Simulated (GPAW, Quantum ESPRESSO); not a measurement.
The C K edge of atom 2 in HfC (Fm-3m), with 6 Hf at 2.33 Å (octahedral, site symmetry m-3m), was computed in 2 ways: excited-electron core hole (neutral cell) and no core hole. Program and functional: Quantum ESPRESSO XSpectra, LDA, without spin-orbit coupling, Lorentzian half width 0.3 eV up to 4 eV, rising linearly to 2.5 eV at 25 eV; cells of 2 and 16 atoms (the run without a hole in the smaller).

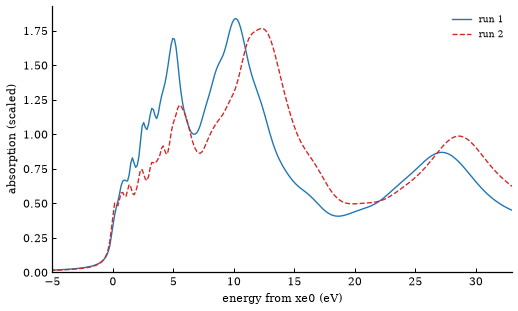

Each run is counted from its own lowest empty level or Fermi level and scaled to a mean of 1 over its first 20 eV.

The database entry behind the starting cell differs from later determinations by our own check (about 0.2 % long), so it need not match the best structure at ambient conditions.

Q: Which run is which?

Run 1: excited-electron core hole (neutral cell) (area from −2 to 6 eV 6.5, main maxima 1.6 eV (0.83), 2.5 eV (1.08), 3.2 eV (1.19), 5.0 eV (1.69) and 10.2 eV (1.84)). Run 2: no core hole (area from −2 to 6 eV 4.9, main maxima 1.3 eV (0.64), 2.4 eV (0.74), 4.2 eV (0.92), 5.5 eV (1.21) and 12.3 eV (1.77)). With each curve scaled to its own mean, the area from −2 to 6 eV with the hole is 6.5 against 4.9, and the centre of weight from −1 to 20 eV moves by -1.2 eV: the hole pulls the absorber's empty states down.

Measured cost of this study's runs, whether or not they are used above (LDA, HfC, cutoff 46 Ry), on shared hosts:

| program | run | atoms | k-mesh | core hole | hardware | wall time |
| --- | --- | --- | --- | --- | --- | --- |
| Quantum ESPRESSO's pw.x | SCF | 2 | 10×10×10 | – | 4 MPI ranks of Arm Neoverse V1 | 6.6 s |
| Quantum ESPRESSO's xspectra.x | a stored spectrum broadened anew | 2 | 11×11×11 | – | 1 thread of Arm Neoverse V1 | 11 s |
| Quantum ESPRESSO's pw.x | SCF | 16 | 5×5×5 | XCH | 4 MPI ranks of Arm Neoverse V1 | 89 s |
| Quantum ESPRESSO's xspectra.x | a stored spectrum broadened anew | 16 | 6×6×6 | XCH | 1 thread of Arm Neoverse V1 | 3.1 s |

Each time is that of one step. Some steps read the files of earlier runs, which need not all be listed here.

[Hosts, paths, dates, database ids (printed as entryN), source tags and the programs' standing remarks are cut or masked in the printed files.]

[Lists of maxima count a maximum above −3 eV only where it reaches 4 % of the highest in the window and stands out from its surroundings by 2 % of it (1.5 % where it reaches 55 %); shoulders and weaker maxima are passed over, and of the rest the first, up to two pre-edge ones and the few strongest are named.]

[This study's Quantum ESPRESSO runs used version 7.5.]
